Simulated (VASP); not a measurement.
# Electronic density of states of YSi

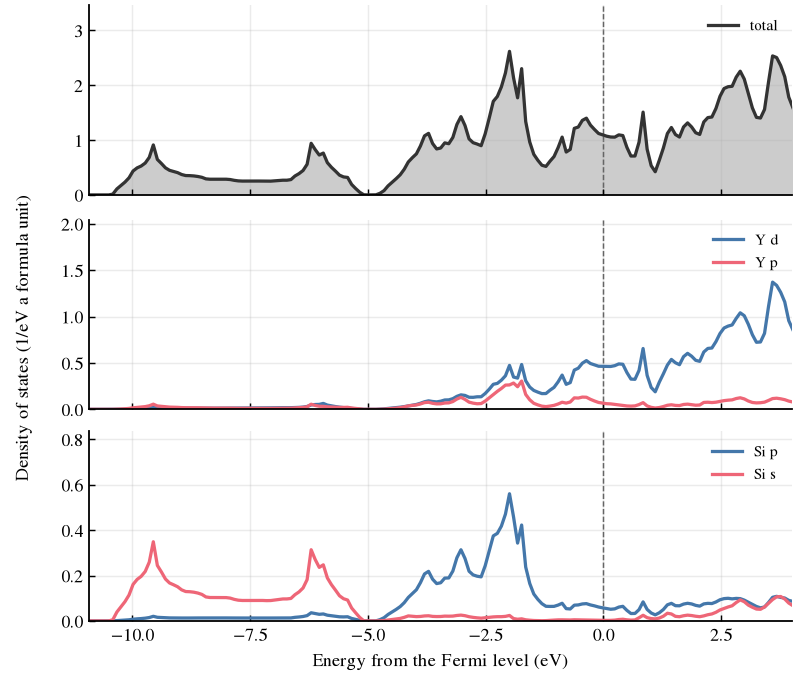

YSi, orthorhombic, space group Cmcm (No. 63); a = 4.231 Å, b = 10.447 Å and c = 3.813 Å. A PBEsol calculation by VASP (10 × 10 × 10 k-points). The cell was relaxed with PBEsol. Zero is the Fermi level.

At the Fermi level there are 1.1 states per eV and formula unit. Free of electron–phonon enhancement, the electronic heat capacity that goes with it has γ = 2.6 mJ/(mol K²). From about −4.7 eV up to zero the filled states follow one another without a break and hold 5 electrons a formula unit. Below them, between −10.4 and −5.2 eV, lie states for 2 electrons: mainly Si s (about 35 %). The run's other 8 electrons a formula unit lie deeper. Shares are parts of the total, and like the curves by orbital they count only what lies inside spheres round the atoms.

Run time: 91 s on 4 MPI ranks of AMD EPYC 7R43 (Zen 3), shared host (VASP, SCF and DOS, PBEsol, YSi, 4 atoms, k-mesh 10×10×10, cutoff 400 eV).
